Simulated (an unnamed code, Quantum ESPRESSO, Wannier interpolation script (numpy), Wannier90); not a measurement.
# Spin Hall response of TaSe2, part 2 of 2

How well does TaSe2 turn a charge current into a spin current?

Quantum ESPRESSO and Wannier90; PBE, plane waves, spinors with spin–orbit coupling; Wannier interpolation.

So far. Step 2 (Self-consistent run): The run, held to time reversal, converged; its Fermi energy lies at 11.08 eV on this program's zero.

**7. Check of the interpolation**

Level of this step: PBE plane-wave DFT on spinors with spin-orbit coupling, PseudoDojo norm-conserving fully relativistic potentials; Wannier interpolation (Wannier90).

Before any sum the model is held against the path.

w.win reads:

```
(the same file with)
geninterp = true
```

The run is started by

```sh
> OMP_NUM_THREADS=1 postw90.x w > geninterp.out
```

Output:

```text
[excerpt: banners, tables of k-points and intermediate centres left out]
                                    SYSTEM
                                    ------
                              Lattice Vectors (Ang)
                    a_1     3.509848   0.000000   0.000000
                    a_2    -1.754924   3.039617   0.000000
                    a_3     0.000000   0.000000   6.599599
                   Unit Cell Volume:      70.40844  (Ang^3)
                        Reciprocal-Space Vectors (Ang^-1)
                    b_1     1.790159   1.033549  -0.000000
                    b_2     0.000000   2.067098   0.000000
                    b_3     0.000000  -0.000000   0.952056
 *----------------------------------------------------------------------------*
 |   Site       Fractional Coordinate          Cartesian Coordinate (Ang)     |
 +----------------------------------------------------------------------------+
 | ta   1   0.00000   0.00000   0.00000   |    0.00000   0.00000   0.00000    |
 | se   1   0.66667   0.33333   0.75339   |    1.75492   1.01321   4.97209    |
 | se   2   0.33333   0.66667   0.24661   |   -0.00000   2.02641   1.62751    |
 *----------------------------------------------------------------------------*
 *-------------------------------- POSTW90 -----------------------------------*
 |  Number of Wannier Functions               :                28             |
 |  Number of electrons per state             :                 1             |
 |  Scissor shift applied to conduction bands :             0.000             |
 |  Number of valence bands                   :       not defined             |
 |  Fermi energy (eV)                         :             0.000             |
 |  Output verbosity (1=low, 5=high)          :                 1             |
[... cut ...]
 *----------------------------------------------------------------------------*
 *----------------------------------------------------------------------------*
 *------------------------Generic Band Interpolation--------------------------*
 |  Compute Properties at given k-points      :                 T             |
 |  Calculate band gradients                  :                 F             |
 |  Write data into a single file             :                 T             |
 *----------------------------------------------------------------------------*
 *---------------------------------- K-MESH ----------------------------------*
 +----------------------------------------------------------------------------+
 |                    Distance to Nearest-Neighbour Shells                    |
 |                    ------------------------------------                    |
 |          Shell             Distance (Ang^-1)          Multiplicity         |
 |          -----             -----------------          ------------         |
 +----------------------------------------------------------------------------+
 | The b-vectors are chosen automatically                                     |
 | The following shells are used:                       1,  2                 |
 +----------------------------------------------------------------------------+
 |                        Shell   # Nearest-Neighbours                        |
 |                        -----   --------------------                        |
 |                          1               2                                 |
 |                          2               6                                 |
 +----------------------------------------------------------------------------+
 | Completeness relation is fully satisfied [Eq. (B1), PRB 56, 12847 (1997)]  |
 +----------------------------------------------------------------------------+
 |                  b_k Vectors (Ang^-1) and Weights (Ang^2)                  |
 |                  ----------------------------------------                  |
 |            No.         b_k(x)      b_k(y)      b_k(z)        w_b           |
 |            ---        --------------------------------     --------        |
 +----------------------------------------------------------------------------+
 |                           b_k Directions (Ang^-1)                          |
 |                           -----------------------                          |
 |            No.           x           y           z                         |
 |            ---        --------------------------------                     |
 +----------------------------------------------------------------------------+
 Reading restart information from file w.chk :
 written on   at 20:42:43 ... done
 *---------------------------------------------------------------------------*
 |                      Generic Band Interpolation routines                  |
 *---------------------------------------------------------------------------*
 |                                All done.                                  |
 *---------------------------------------------------------------------------*
 *===========================================================================*
 *===========================================================================*
 All done: postw90 exiting
```

The job ended (1 MPI rank of Arm Neoverse V2, shared host).

Wannier model against the run's bands. Electronic bands along the path, in eV, zero at the Fermi level; # counts the bands kept:

```tsv
point	#9	#10	#11	#12	#13	#14	#15	#16
Γ	-0.30	-0.30	-0.15	-0.15	0.02	0.02	0.18	0.18
M	-2.99	-2.99	-1.64	-1.64	-0.85	-0.85	1.97	1.97
K	-3.43	-3.43	-3.11	-3.11	1.28	1.28	1.69	1.69
Γ	-0.30	-0.30	-0.15	-0.15	0.02	0.02	0.18	0.18
A	-0.44	-0.44	-0.07	-0.07	0.09	0.09	0.17	0.17
L	-2.18	-2.18	-1.42	-1.42	-1.16	-1.16	1.95	1.95
```

The same for DFT:

```tsv
point	#9	#10	#11	#12	#13	#14	#15	#16
Γ	-0.30	-0.30	-0.15	-0.15	0.02	0.02	0.18	0.18
M	-3.09	-3.09	-1.67	-1.67	-0.85	-0.85	2.04	2.04
K	-3.38	-3.38	-3.11	-3.11	1.21	1.21	1.63	1.63
Γ	-0.30	-0.30	-0.15	-0.15	0.02	0.02	0.18	0.18
A	-0.44	-0.44	-0.07	-0.07	0.09	0.09	0.17	0.17
L	-2.27	-2.27	-1.44	-1.44	-1.14	-1.14	2.04	2.04
```

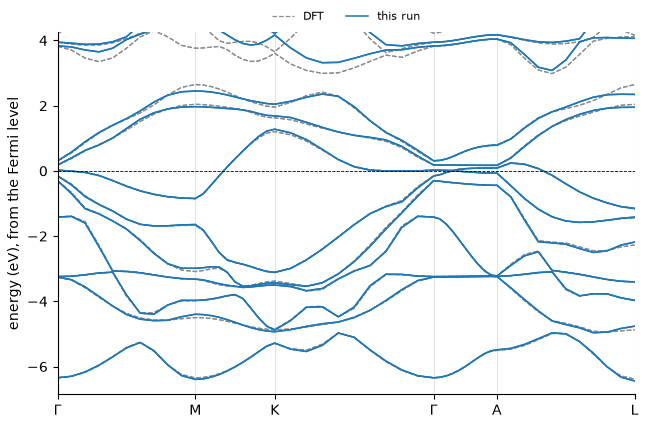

Electronic bands along the path; dashed: DFT.

Numbers from this step:

```yaml
miss_along_the_path_near_the_fermi_energy_r_m_s: 0.0178 eV
miss_along_the_path_near_the_fermi_energy_largest: 0.0741 eV
```

**8. Berry-phase sums**

The spin Berry curvature peaks sharply where spin–orbit coupling splits states near the Fermi energy, so the sum is repeated on finer meshes, and a temperature smooths the occupation step.

A script takes Wannier90's subspace and gauge as they are, with no iterations of its own, and reads the exact spin matrices. Pairs of states closer than 0.02 eV are damped in the spin and orbital sums (the key broadening serves the optics alone). Meshes are rounded to multiples of the Wannier mesh, and the results are averaged over the point group, which imposes its zeros and equalities. 

berry.in reads:

```
seed = w
model = wannier90
reduce_mesh = true
fermi_energy = 11.07779
temperature = 300
threads = 4
electrons = 17
meshes = 30 30 18  65 65 39  95 95 57
outer_window = -3.81 23.23
frozen_window = -3.81 14.08
broadening = 0.05
```

The run is started by

```sh
> python berry.py berry.in
```

Output:

```text
Wannier interpolation of Berry-phase quantities

 bands 44, functions 28, k-points 75 (5 5 3), neighbours 8
 states in the outer window: 38 to 42; frozen: 22 to 24
 subspace: Omega_I = 40.5762 A^2 [...]; least singular value of the projections 2.49e-01; [...]; share on the trial orbitals 0.9740
 total spread 51.7319 A^2
   n      centre (A)                     spread (A^2)
   1    0.0000    0.0000    0.0000     3.5431
   2    0.0000    0.0000    0.0000     3.5431
   3    0.0000    0.0000    0.0000     1.9259
   4    0.0000    0.0000    0.0000     1.9259
   5    0.0000    0.0000    0.0000     1.6300
   6    0.0000    0.0000    0.0000     1.6300
[...]
sums are averaged over 24 operations of the point group (12 with time reversal)
 Fermi level of the model for 17 electrons at 300 K: 11.1040 eV (+26 meV from the typed one)
 model ready after 4 s

 anomalous Hall conductivity at the Fermi level (S/cm)
   mesh            T = 0: yz          zx          xy    |  T: yz          zx          xy       seconds   points summed
   30   30   18          0.0         0.0         0.0  |         0.0         0.0         0.0       5.6     16200
   65   65   39          0.0         0.0         0.0  |         0.0         0.0         0.0       6.0     17325
   95   95   57          0.0         0.0         0.0  |         0.0         0.0         0.0      16.9     50250
 mesh 30 30 18: spin Hall z:xy x:yz y:zx    -218.3     -71.7     -70.4; orbital      -3.1     247.3     117.0; Nernst   0.000   0.000   0.000
 mesh 65 65 39: spin Hall z:xy x:yz y:zx    -145.9     -71.4     -71.7; orbital       5.6     247.4       0.7; Nernst   0.000   0.000   0.000
 mesh 95 95 57: spin Hall z:xy x:yz y:zx    -169.6     -71.5     -71.3; orbital       2.5     247.4      37.3; Nernst   0.000   0.000   0.000
 largest part removed by the averaging on the shifted mesh 30 30 18 (noise of model and mesh): ahc 0, shc 7, ohc 46

 at the Fermi level, T = 300 K: states below 17.000, density of states 1.820 /eV a cell
[...]
plasma energies xx yy zz (eV):    4.898    4.898    1.791
[...]
spin Hall conductivity ((hbar/e) S/cm); rows current, columns field
   x         4.7        0.0        0.0
             0.0       -4.7      -71.5
             0.0       71.3        0.0
   y         0.0       -4.7       71.5
            -4.7        0.0        0.0
           -71.3        0.0        0.0
   z         0.0     -169.6        0.0
           169.6        0.0        0.0
             0.0        0.0        0.0
 orbital (atom-centred) Hall conductivity ((hbar/e) S/cm); rows current, columns field
   x      -347.5        0.0        0.0
             0.0      347.5      247.4
             0.0      -37.3        0.0
   y         0.0      347.5     -247.4
           347.5        0.0        0.0
            37.3        0.0        0.0
   z         0.0        2.5        0.0
            -2.5        0.0        0.0
             0.0        0.0        0.0
[...]
done after 33 s
```

Wall time 33 s (4 threads); peak memory 0.3 GiB; 2.1 min of CPU time.

Counting electrons on the dense mesh moves the Fermi energy by +26 meV from the typed one; the mesh and smearing of the self-consistent run and the miss of the model all enter. All sums of the script use the moved value.

The model follows the run's bands within 1.5 eV of the Fermi energy to 18 meV r.m.s. and 74 meV at worst, inside the 50 and 400 meV that were set as limits.

On the meshes from coarse to fine the spin Hall component z:xy at 300 K reads -218, -146 and -170 (hbar/e) S/cm. The last step changes it by about 14 %, so the sum is not converged.

T = 300 K, mesh [95, 95, 57]. Table of spin Hall conductivity by shift of the Fermi energy, zero at the neutral filling; values in (hbar/e) S/cm:

```tsv
shift of the Fermi energy (eV)	z:xy	x:yz	y:zx
-1.4	166	24.3	-2.00
-1.2	151	2.50	-15.1
-1.0	110	-35.9	-36.4
-0.8	75.7	-46.9	-39.1
-0.6	13.6	-48.8	-38.3
-0.4	-134	-48.5	-39.1
-0.2	-227	-53.2	-46.6
0.0	-170	-71.5	-71.3
0.2	-94.3	-65.1	-67.1
0.4	-150	-35.4	-33.4
0.6	-239	-27.9	-35.8
0.8	-194	-32.9	-52.3
1.0	-256	-68.9	-87.1
1.2	-260	-109	-120
1.4	-165	-119	-120
```

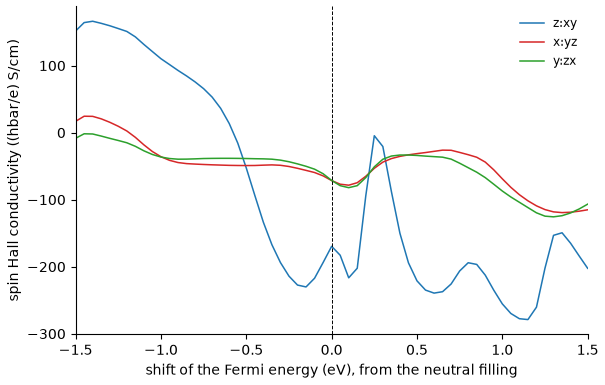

Spin Hall conductivity, plotted against shift of the Fermi energy.

Lorentzian half width 0.05 eV; sound only where both levels lie in the frozen window. The interband conductivity by photon energy:

```tsv
photon energy (eV)	Re xx = Re yy (S/cm)	Re zz (S/cm)
0.000	297	48
0.500	1160	94
1.000	3142	339
1.500	1925	623
2.000	1229	837
2.500	1377	1083
3.000	1502	1090
3.500	2463	1624
4.000	2767	3657
4.500	4137	5140
5.000	6093	6803
5.500	6763	5863
6.000	7272	7015
```

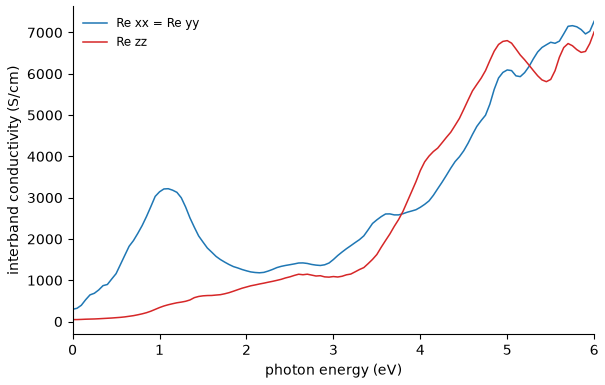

Interband conductivity, plotted against photon energy.

**9. Spin Hall conductivity by postw90**

postw90 gives one component by its own formula, as a check of size and sign.

w.win reads:

```
(the same file with)
berry = true
berry_task = shc
shc_method = qiao
berry_kmesh = 25 25 15
shc_alpha = 1
shc_beta = 2
shc_gamma = 3
kubo_adpt_smr = false
kubo_smr_fixed_en_width = 0.1
fermi_energy_min = 10.0778
fermi_energy_max = 12.0778
fermi_energy_step = 0.1
```

The run is started by

```sh
> OMP_NUM_THREADS=1 mpirun -n 4 postw90.x w > shc.out
```

Output:

```text
[excerpt: banners, tables of k-points and intermediate centres left out]
                                    SYSTEM
                                    ------
                              Lattice Vectors (Ang)
                    a_1     3.509848   0.000000   0.000000
                    a_2    -1.754924   3.039617   0.000000
                    a_3     0.000000   0.000000   6.599599
                   Unit Cell Volume:      70.40844  (Ang^3)
                        Reciprocal-Space Vectors (Ang^-1)
                    b_1     1.790159   1.033549  -0.000000
                    b_2     0.000000   2.067098   0.000000
                    b_3     0.000000  -0.000000   0.952056
 *----------------------------------------------------------------------------*
 |   Site       Fractional Coordinate          Cartesian Coordinate (Ang)     |
 +----------------------------------------------------------------------------+
 | ta   1   0.00000   0.00000   0.00000   |    0.00000   0.00000   0.00000    |
 | se   1   0.66667   0.33333   0.75339   |    1.75492   1.01321   4.97209    |
 | se   2   0.33333   0.66667   0.24661   |   -0.00000   2.02641   1.62751    |
 *----------------------------------------------------------------------------*
 *-------------------------------- POSTW90 -----------------------------------*
 |  Number of Wannier Functions               :                28             |
 |  Number of electrons per state             :                 1             |
 |  Scissor shift applied to conduction bands :             0.000             |
 |  Number of valence bands                   :       not defined             |
 |  Fermi energy     :      21 steps from   10.078 to   12.078 eV             |
 |  Output verbosity (1=low, 5=high)          :                 1             |
[... cut ...]
 +----------------------------------------------------------------------------+
 | Completeness relation is fully satisfied [Eq. (B1), PRB 56, 12847 (1997)]  |
 +----------------------------------------------------------------------------+
 |                  b_k Vectors (Ang^-1) and Weights (Ang^2)                  |
 |                  ----------------------------------------                  |
 |            No.         b_k(x)      b_k(y)      b_k(z)        w_b           |
 |            ---        --------------------------------     --------        |
 +----------------------------------------------------------------------------+
 |                           b_k Directions (Ang^-1)                          |
 |                           -----------------------                          |
 |            No.           x           y           z                         |
 |            ---        --------------------------------                     |
 +----------------------------------------------------------------------------+
 Reading restart information from file w.chk :
 written on   at 20:42:43 ... done
 Reading overlaps from w.mmn in get_AA_R
 Reading spin matrices from w.spn in get_SS_R : Created
 Reading spin matrices from w.spn in get_SHC_R : Created
 Reading overlaps from w.mmn in get_SHC_R
 Properties calculated in module  b e r r y
   * Spin Hall Conductivity
     Qiao's SHC (Phys.Rev.B 98.214402)
     Fermi energy scan
 Calculation started
 Interpolation grid: 25 25 15
 Using fixed smearing
       fixed smearing width    0.100 eV
 Output data files related to Spin Hall conductivity:
   * w-shc-fermiscan.dat
 All done: postw90 exiting
```

The job ended (4 MPI ranks).

T = 0 K, mesh [25, 25, 15]. Table of spin Hall conductivity, z:xy by shift of the Fermi energy, zero at the Fermi energy typed for the model:

```tsv
shift of the Fermi energy (eV)	spin Hall conductivity, z:xy ((hbar/e) S/cm)
-1.000	134
-0.900	80.4
-0.800	55.3
-0.700	9.4
-0.600	-45.6
-0.500	-28.4
-0.400	-49.6
-0.300	-237
-0.200	-238
-0.100	-250
0.000	-15.9
0.100	-253
0.200	-202
0.300	-41.9
0.400	-152
0.500	-216
0.600	-245
0.700	-237
0.800	-187
0.900	-174
1.000	-220
```

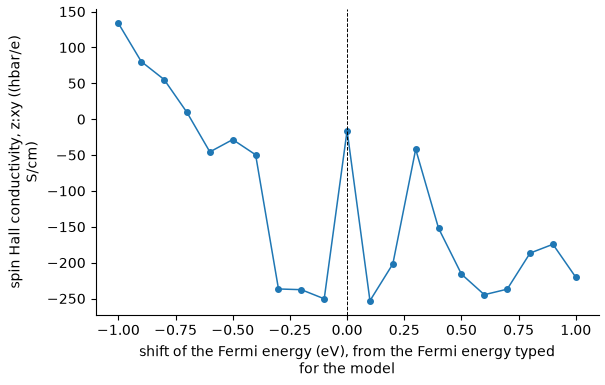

Spin Hall conductivity, z:xy, plotted against shift of the Fermi energy.

The scan is centred on the Fermi energy typed for the model. At zero temperature and on this coarse mesh it is a rough check: at zero shift it gives -15.9, and the dense sum at 300 K gave -170 for this component, at a Fermi energy moved by +26 meV. The two also damp close pairs of states differently (0.1 and 0.02 eV), which matters where spin–orbit splittings are that small.

**10. Outcome**

```yaml
spin_hall_conductivity_z_xy_spin_current_field_at_300_k: -170 (hbar/e) S/cm
wannier_functions: 28, miss along the path 18 meV r.m.s. near the Fermi energy
```

In words: The spin Hall conductivity z:xy is -170 (hbar/e) S/cm (in doubt, see below). In doubt: the spin Hall value (not converged in the mesh). Only the intrinsic part is computed; wherever there are carriers, scattering adds side-jump and skew parts of either sign. The cell comes from a database of computed structures and need not be a phase that has been made.

[Logs and program files are shortened in this print: banners, set-up blocks, solver, clock and traceback lines can be left out without a mark of their own.]

[Logs are printed without paths, hosts, clocks, repeated set-up lines and the standing remarks that a program may print on its own settings, such as how far it seeks lower states.]

[Hosts, paths, dates, database ids (printed as entryN), source tags and the programs' standing remarks are cut or masked in the printed files.]

[Where a cell is said to come from a database of computed structures, the database is the Materials Project.]

[Lattice constants of own cells that a recipe calls measured were typed without a cited source.]

[This study's Quantum ESPRESSO runs used version 7.5.]
